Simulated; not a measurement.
# Ba: single points about a listed cell

A set of self-consistent runs on Ba under further strains and shifts, swapped elements, to map its energy surface near the listed cell.

Program: an electronic-structure code. Level of theory: DFT PBE, scalar-relativistic, plane waves, PAW. These are calculated values, not measurements.

**1. The structure to begin with**

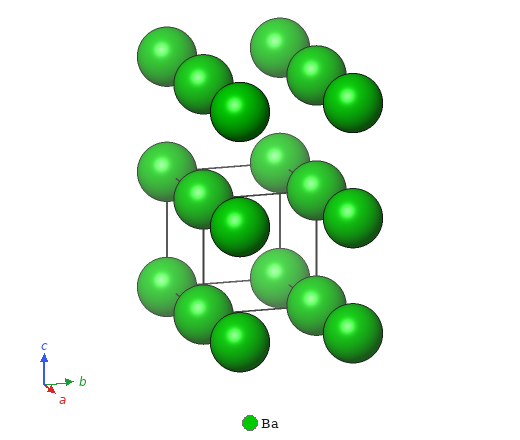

Start, viewed slightly off an axis; barium green. 2×1×2 cells are drawn. Atoms on the faces are drawn again on the opposite ones.

Structure file:

```
CELL_PARAMETERS angstrom
3.91772 0.00000 0.00000
0.00000 3.91772 0.00000
0.00000 0.00000 3.91772
ATOMIC_POSITIONS crystal
Ba 0.00000 0.00000 0.00000
```

The structure comes from the Materials Project (structure only).

**2. A change within a subgroup**

Against the listed cell: strain xx, yy, zz, yz, xz, xy = +3.9, +3.9, +3.9, +1.0, +1.0, +1.0 %.

Input file input.yaml:

```yaml
crystal:
  lattice:
    - [4.0716054855, 0.0391771754, 0.0391771754]
    - [0.0391771754, 4.0716054855, 0.0391771754]
    - [0.0391771754, 0.0391771754, 4.0716054855]
  atoms:
    - { symbol: Ba, position: [0.0, 0.0, 0.0] }
basis:
  ecutwfc: 420
kpoints:
  mp_grid: { grid: [9, 9, 9] }
hamiltonian:
  xc: pbe
scf:
  occupations: { method: gaussian, width: 0.1 }
output:
  forces: true
  stress: true
  eigenvalues: true
```

Launch:

```console
dft run input.yaml --threads 1 --pin off --max-ram 1331MiB --backend cpu --events-out ev --progress --plain --runs-dir out
```

Standard output, shortened:

```text
Warning: RAYON_NUM_THREADS=1 ignored (pool sized by the plan → 1); use --threads N
[...]
Pseudopotentials: kind: paw
Pseudopotential: Ba, paw, valence charge 10, recommended cutoff 420 eV (normal), Ba.paw
Functional definition: PBE
[...]
Crystal: 1 atoms, lattice volume = 67.480 Å³
Basis set: ecut = 420 eV, 1335 PW (Γ), exchange–correlation on 60×60×60 points (8 copies of the dense FFT grid, shifted against one another)
Bands: 9, of which v1, the nominal top of the filled ones, is band 5 counted from 1 (4 counted from 0)
Symmetry: 12 space group operations
Space group: R-3m (ITA 166), of the structure as read, at distance tolerance 4.1e-5 Å
k-points: 85 of 729
[...]
SCF iter   1: F=—  HF=-5949.229917 eV  |F-HF|=—  |Δ(HF+E_count)|=         —  Δρ=1.60e-3  dr2=5.06e-3  ethr=1.77e-3  ⟨swp⟩=7.7  Hψ=7566  notcnv=0
[...]
SCF iter   6: F=-5949.229025 eV  HF=-5949.229025 eV  |F-HF|=3.96e-8  |Δ(HF+E_count)|=   5.36e-7  Δρ=7.70e-6  dr2=5.94e-8  ethr=1.00e-9  ⟨swp⟩=4.6  Hψ=5284  notcnv=0
[...]
SCF converged after 6 iterations
Free energy (F): -5949.229025 eV
[...]
E sigma→0 (E₀):  -5949.228099 eV
Entropy (-TS):   -0.001854 eV (-1.854 meV/atom)
Fermi energy:    5.276482 eV
[...]
--- Forces (eV/Å), atoms counted from 1 ---
  atom   1  Ba    -0.00000000    -0.00000000    -0.00000000
[...]
--- Stress (GPa, compression-positive) ---
       -0.576452       0.100385       0.100385
        0.100385      -0.576452       0.100385
        0.100385       0.100385      -0.576452
  P = ⅓ Tr σ = -0.5765 GPa (-5.765 kbar)
--- Band table (eV; the first three rows and the last of 85) ---
  k-point 0: bands = ["-23.9942", "-8.9027", "-8.9027", "-8.8964", "2.7205", "5.3665", "5.3665", "9.6956", "9.6956"]
[...]
```

Run time: 8.1 s. Hardware: 1 thread of an x86-64 CPU, shared host; peak memory 0.37 GiB.

**3. One element swapped, cell strained: Ba → Sr, first probe**

What differs from the listed cell: Sr takes all sites of Ba, and lengths are scaled by 0.944 as a first guess of the size; strain xx, yy, zz, yz, xz, xy = -1.0, -1.0, -1.0, +0.0, +0.0, +0.0 %.

Input file input.yaml:

```yaml
crystal:
  lattice:
    - [3.6603251381, 0.0, 0.0]
    - [0.0, 3.6603251381, 0.0]
    - [0.0, 0.0, 3.6603251381]
  atoms:
    - { symbol: Sr, position: [0.0, 0.0, 0.0] }
basis:
  ecutwfc: 420
kpoints:
  mp_grid: { grid: [6, 6, 6] }
hamiltonian:
  xc: pbe
scf:
  occupations: { method: gaussian, width: 0.1 }
output:
  forces: true
  stress: true
  eigenvalues: true
```

Launch:

```console
dft run input.yaml --threads 1 --pin off --max-ram 1331MiB --backend cpu --events-out ev --progress --plain --runs-dir out
```

Standard output, shortened:

```text
Warning: RAYON_NUM_THREADS=1 ignored (pool sized by the plan → 1); use --threads N
[...]
[... 1 set-up line as earlier in the session ...]
Pseudopotential: Sr, paw, valence charge 10, recommended cutoff 420 eV (normal), Sr.paw
[... 1 set-up line as earlier in the session ...]
[...]
Crystal: 1 atoms, lattice volume = 49.041 Å³
Basis set: ecut = 420 eV, 949 PW (Γ), exchange–correlation on 50×50×50 points (8 copies of the dense FFT grid, shifted against one another)
Bands: 9, of which v1, the nominal top of the filled ones, is band 5 counted from 1 (4 counted from 0)
Symmetry: 48 space group operations
Space group: Pm-3m (ITA 221), of the structure as read, at distance tolerance 3.7e-5 Å
k-points: 20 of 216
[...]
SCF iter   1: F=—  HF=-3543.795055 eV  |F-HF|=—  |Δ(HF+E_count)|=         —  Δρ=1.27e-3  dr2=1.55e-3  ethr=1.77e-3  ⟨swp⟩=6.6  Hψ=1553  notcnv=0
[...]
SCF iter   6: F=-3543.795691 eV  HF=-3543.795691 eV  |F-HF|=1.55e-11  |Δ(HF+E_count)|=   1.38e-9  Δρ=4.13e-7  dr2=3.84e-11  ethr=5.10e-11  ⟨swp⟩=3.0  Hψ=885  notcnv=0
[...]
SCF converged after 6 iterations
Free energy (F): -3543.795691 eV
[...]
E sigma→0 (E₀):  -3543.792074 eV
Entropy (-TS):   -0.007234 eV (-7.234 meV/atom)
Fermi energy:    5.624517 eV
[...]
--- Forces (eV/Å), atoms counted from 1 ---
  atom   1  Sr    -0.00000000    -0.00000000    -0.00000000
[...]
--- Stress (GPa, compression-positive) ---
        1.813965      -0.000000      -0.000000
        0.000000       1.813965       0.000000
        0.000000       0.000000       1.813965
  P = ⅓ Tr σ = 1.8140 GPa (18.140 kbar)
--- Band table (eV; the first three rows and the last of 20) ---
  k-point 0: bands = ["-30.8532", "-12.6462", "-12.6462", "-12.6462", "2.1688", "6.4123", "6.4123", "11.3061", "11.3061"]
[...]
```

It took 2.3 s on 1 thread of an x86-64 CPU, shared host; peak memory 0.28 GiB.

**4. Substitution of an element, cell strained: Ba → Sr**

Changes to input.yaml since step 3:

```diff
@@ -10,3 +10,3 @@
 kpoints:
-  mp_grid: { grid: [6, 6, 6] }
+  mp_grid: { grid: [12, 12, 12] }
 hamiltonian:
@@ -19 +19,2 @@
   eigenvalues: true
+  populations: true
```

Launch:

```console
dft run input.yaml --threads 1 --pin off --max-ram 1331MiB --backend cpu --events-out ev --progress --plain --runs-dir out
```

Standard output, shortened:

```text
Warning: RAYON_NUM_THREADS=1 ignored (pool sized by the plan → 1); use --threads N
[...]
[... 3 set-up lines as earlier in the session ...]
[...]
Crystal: 1 atoms, lattice volume = 49.041 Å³
Basis set: ecut = 420 eV, 949 PW (Γ), exchange–correlation on 50×50×50 points (8 copies of the dense FFT grid, shifted against one another)
Bands: 9, of which v1, the nominal top of the filled ones, is band 5 counted from 1 (4 counted from 0)
[... 2 set-up lines as earlier in the session ...]
k-points: 84 of 1728
[...]
SCF iter   1: F=—  HF=-3543.809436 eV  |F-HF|=—  |Δ(HF+E_count)|=         —  Δρ=1.45e-3  dr2=2.07e-3  ethr=1.77e-3  ⟨swp⟩=6.7  Hψ=6643  notcnv=0
[...]
SCF iter   6: F=-3543.810194 eV  HF=-3543.810194 eV  |F-HF|=9.69e-9  |Δ(HF+E_count)|=   2.32e-7  Δρ=2.02e-5  dr2=6.09e-8  ethr=1.00e-9  ⟨swp⟩=7.0  Hψ=4442  notcnv=0
[...]
SCF converged after 6 iterations
Free energy (F): -3543.810194 eV
[...]
E sigma→0 (E₀):  -3543.808214 eV
Entropy (-TS):   -0.003960 eV (-3.960 meV/atom)
Fermi energy:    5.703961 eV
[...]
--- Forces (eV/Å), atoms counted from 1 ---
  atom   1  Sr    -0.00000000    -0.00000000     0.00000000
[...]
--- Stress (GPa, compression-positive) ---
        1.448255       0.000000       0.000000
        0.000000       1.448255       0.000000
        0.000000       0.000000       1.448255
  P = ⅓ Tr σ = 1.4483 GPa (14.483 kbar)
--- Band table (eV; the first three rows and the last of 84) ---
  k-point 0: bands = ["-30.8563", "-12.6496", "-12.6496", "-12.6496", "2.1719", "6.4164", "6.4164", "11.3019", "11.3019"]
[...]
--- Löwdin populations: 1 site ---
  site symbol       q [e]
     0     Sr      9.2377
  spilling = 0.076225 (of n_electrons = 10.000000)
```

Run time: 6.5 s. Hardware: 1 thread of an x86-64 CPU, shared host; peak memory 0.33 GiB.

Per atom:

```tsv
atom	Löwdin electrons
Sr1	9.24
```

The Löwdin counts miss 0.76 of the 10 electrons, which the atomic orbitals do not span, so they are no charges.

**5. One element swapped, cell strained: Ba → Mg, first probe**

The change: Mg takes all sites of Ba, and lengths are scaled by 0.793 as a first guess of the size; strain xx, yy, zz, yz, xz, xy = -2.3, -2.3, -2.3, +0.0, +0.0, +0.0 %.

Input file input.yaml:

```yaml
crystal:
  lattice:
    - [3.0385007825, 0.0, 0.0]
    - [0.0, 3.0385007825, 0.0]
    - [0.0, 0.0, 3.0385007825]
  atoms:
    - { symbol: Mg, position: [0.0, 0.0, 0.0] }
basis:
  ecutwfc: 420
kpoints:
  mp_grid: { grid: [6, 6, 6] }
hamiltonian:
  xc: pbe
scf:
  occupations: { method: gaussian, width: 0.1 }
output:
  forces: true
  stress: true
  eigenvalues: true
```

Launch:

```console
dft run input.yaml --threads 1 --pin off --max-ram 1331MiB --backend cpu --events-out ev --progress --plain --runs-dir out
```

Standard output, shortened:

```text
Warning: RAYON_NUM_THREADS=1 ignored (pool sized by the plan → 1); use --threads N
[...]
[... 1 set-up line as earlier in the session ...]
Pseudopotential: Mg, paw, valence charge 10, recommended cutoff 420 eV (normal), Mg.paw
[... 1 set-up line as earlier in the session ...]
[...]
Crystal: 1 atoms, lattice volume = 28.053 Å³
Basis set: ecut = 420 eV, 515 PW (Γ), exchange–correlation on 48×48×48 points (8 copies of the dense FFT grid, shifted against one another)
Bands: 9, of which v1, the nominal top of the filled ones, is band 5 counted from 1 (4 counted from 0)
[... 1 set-up line as earlier in the session ...]
Space group: Pm-3m (ITA 221), of the structure as read, at distance tolerance 3.0e-5 Å
k-points: 20 of 216
[...]
SCF iter   1: F=—  HF=-1923.416949 eV  |F-HF|=—  |Δ(HF+E_count)|=         —  Δρ=1.11e-3  dr2=6.12e-4  ethr=1.77e-3  ⟨swp⟩=5.7  Hψ=1279  notcnv=0
[...]
SCF iter   6: F=-1923.416912 eV  HF=-1923.416912 eV  |F-HF|=4.16e-9  |Δ(HF+E_count)|=   2.58e-8  Δρ=4.23e-6  dr2=1.83e-9  ethr=1.91e-10  ⟨swp⟩=2.7  Hψ=646  notcnv=0
[...]
SCF converged after 6 iterations
Free energy (F): -1923.416912 eV
[...]
E sigma→0 (E₀):  -1923.413445 eV
Entropy (-TS):   -0.006934 eV (-6.934 meV/atom)
Fermi energy:    3.980088 eV
[...]
--- Forces (eV/Å), atoms counted from 1 ---
  atom   1  Mg     0.00000000     0.00000000    -0.00000000
[...]
--- Stress (GPa, compression-positive) ---
        0.000971      -0.000000      -0.000000
       -0.000000       0.000971       0.000000
        0.000000       0.000000       0.000971
  P = ⅓ Tr σ = 0.0010 GPa (0.010 kbar)
--- Band table (eV; the first three rows and the last of 20) ---
  k-point 0: bands = ["-72.1425", "-38.8846", "-38.8846", "-38.8846", "-2.0207", "12.1201", "12.1201", "13.4320", "13.4320"]
[...]
```

It took 1.6 s on 1 thread of an x86-64 CPU, shared host; peak memory 0.27 GiB.

**6. One element swapped, cell strained: Ba → Mg**

Changes to input.yaml since step 5:

```diff
@@ -10,3 +10,3 @@
 kpoints:
-  mp_grid: { grid: [6, 6, 6] }
+  mp_grid: { grid: [14, 14, 14] }
 hamiltonian:
```

Launch:

```console
dft run input.yaml --threads 1 --pin off --max-ram 1331MiB --backend cpu --events-out ev --progress --plain --runs-dir out
```

Standard output, shortened:

```text
Warning: RAYON_NUM_THREADS=1 ignored (pool sized by the plan → 1); use --threads N
[...]
[... 3 set-up lines as earlier in the session ...]
[...]
Crystal: 1 atoms, lattice volume = 28.053 Å³
Basis set: ecut = 420 eV, 515 PW (Γ), exchange–correlation on 48×48×48 points (8 copies of the dense FFT grid, shifted against one another)
Bands: 9, of which v1, the nominal top of the filled ones, is band 5 counted from 1 (4 counted from 0)
[... 2 set-up lines as earlier in the session ...]
k-points: 120 of 2744
[...]
SCF iter   1: F=—  HF=-1923.424056 eV  |F-HF|=—  |Δ(HF+E_count)|=         —  Δρ=7.28e-4  dr2=2.25e-4  ethr=1.77e-3  ⟨swp⟩=5.8  Hψ=7729  notcnv=0
[...]
SCF iter   6: F=-1923.424121 eV  HF=-1923.424121 eV  |F-HF|=1.94e-9  |Δ(HF+E_count)|=   4.96e-8  Δρ=3.04e-6  dr2=1.26e-9  ethr=5.33e-10  ⟨swp⟩=2.5  Hψ=4180  notcnv=0
[...]
SCF converged after 6 iterations
Free energy (F): -1923.424121 eV
[...]
E sigma→0 (E₀):  -1923.422754 eV
Entropy (-TS):   -0.002734 eV (-2.734 meV/atom)
Fermi energy:    4.067359 eV
[...]
--- Forces (eV/Å), atoms counted from 1 ---
  atom   1  Mg     0.00000000     0.00000000     0.00000000
[...]
--- Stress (GPa, compression-positive) ---
       -0.325009       0.000000      -0.000000
       -0.000000      -0.325009       0.000000
        0.000000       0.000000      -0.325009
  P = ⅓ Tr σ = -0.3250 GPa (-3.250 kbar)
--- Band table (eV; the first three rows and the last of 120) ---
  k-point 0: bands = ["-72.1688", "-38.9108", "-38.9108", "-38.9108", "-2.0232", "12.1175", "12.1175", "13.4288", "13.4288"]
[...]
```

Run time: 4.7 s. Hardware: 1 thread of an x86-64 CPU, shared host; peak memory 0.3 GiB.

(Part 1 of 2 ends here.)
